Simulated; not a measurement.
# Formation energy of Cd_Si in Si₃N₄

Cd on a Si site (Cd_Si) in Si₃N₄ (P6₃/m), in a supercell of 126 atoms, by PBEsol. Formation energies are given with chemical potentials of the pure elements. For Si that is the Si-rich limit. Other conditions shift all charge states alike, by an amount that depends on the compounds of Cd too. The solid line is the lowest formation energy, dotted lines continue each charge state, and the slope is the charge.

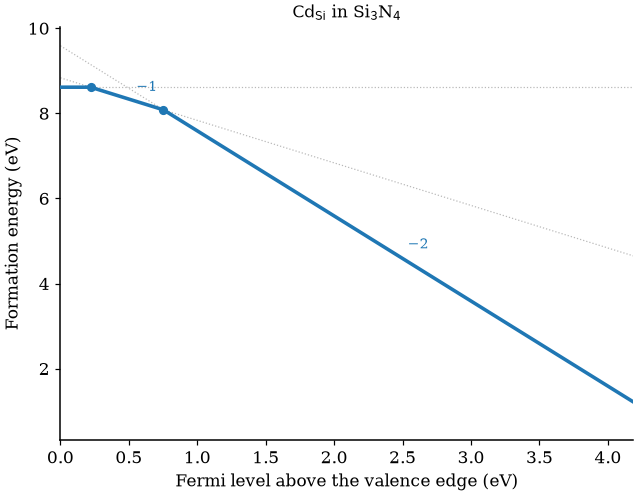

## Questions

1. Which charge state is the lowest with the Fermi level 1.7 eV above the valence edge, and what does the defect cost there?
2. Where is the level ε(−1/−2)?
3. Does it act as a donor or an acceptor when the Fermi level is in the middle of the gap?

## Answers

1. −2, at 6.19 eV.
2. 0.75 eV above the valence edge, which is 3.43 eV below the conduction edge.
3. As an acceptor: it is negatively charged.

Charge states from +1 to −2 were run. In charge state +1 carriers would sit in a band of the host, so it is left out. The corrections for finite cell size reach 0.53 eV. PBEsol gives a gap of 4.19 eV, probably less than the measured one, and it can misplace deep levels by an eV or more. Cd is taken from the pure element. If one of its compounds is more stable under these conditions, the defect costs more, by the same amount in every charge state.

Values given without a source come from calculations.

Measured cost of this study's runs, whether or not they are used above, all on 8 threads of Arm Neoverse V1, shared host:

| run | level | formula | atoms | charge | k-mesh | cutoff | runs | wall time |
| --- | --- | --- | --- | --- | --- | --- | --- | --- |
| relaxation of atoms | PBEsol | CdSi53N72 | 126 | -2 | 1×1×1 | 420 eV | 1 | 2.4 min |
| relaxation of atoms | PBEsol, spin-polarised | CdSi53N72 | 126 | -1 | 1×1×1 | 420 eV | 1 | 7.3 min |
| relaxation of atoms | PBEsol | CdSi53N72 | 126 | 0 | 1×1×1 | 420 eV | 1 | 4.1 min |
| relaxation of atoms | PBEsol, spin-polarised | CdSi53N72 | 126 | 0 | 1×1×1 | 420 eV | 1 | 7.2 min |
| relaxation of atoms | PBEsol, spin-polarised | CdSi53N72 | 126 | +1 | 1×1×1 | 420 eV | 2 | 7.1 to 9.8 min each |
| relaxation of atoms | PBEsol | Si3N4 | 42 | 0 | 1×1×3 | 420 eV | 1 | 8 s |
| SCF and bands | PBEsol | Si3N4 | 14 | 0 | 4×4×9 | 420 eV | 2 | 8.1 s each |
| SCF, from a saved state | PBEsol | CdSi53N72 | 126 | -2 | 2×2×2 | 420 eV | 1 | 2.1 min |
| SCF, from a saved state | PBEsol | CdSi53N72 | 126 | 0 | 2×2×2 | 420 eV | 5 | 3 to 3.5 min each |
| SCF and fields at the nuclei, from a saved state | PBEsol, spin-polarised | CdSi53N72 | 126 | -1 | 2×2×2 | 420 eV | 1 | 6.6 min |
| SCF and fields at the nuclei, from a saved state | PBEsol, spin-polarised | CdSi53N72 | 126 | 0 | 2×2×2 | 420 eV | 1 | 6.6 min |
| SCF and fields at the nuclei, from a saved state | PBEsol, spin-polarised | CdSi53N72 | 126 | +1 | 2×2×2 | 420 eV | 2 | 6.3 to 7.1 min each |
| SCF | PBEsol | Si3N4 | 42 | 0 | 2×2×6 | 420 eV | 1 | 11 s |
| place-levels (post-processing) | PBEsol | CdSi53N72 | 126 | 0 | – | – | 1 | 1.1 s |

Each time is that of one step. Some steps read the files of earlier runs, which need not all be listed here.
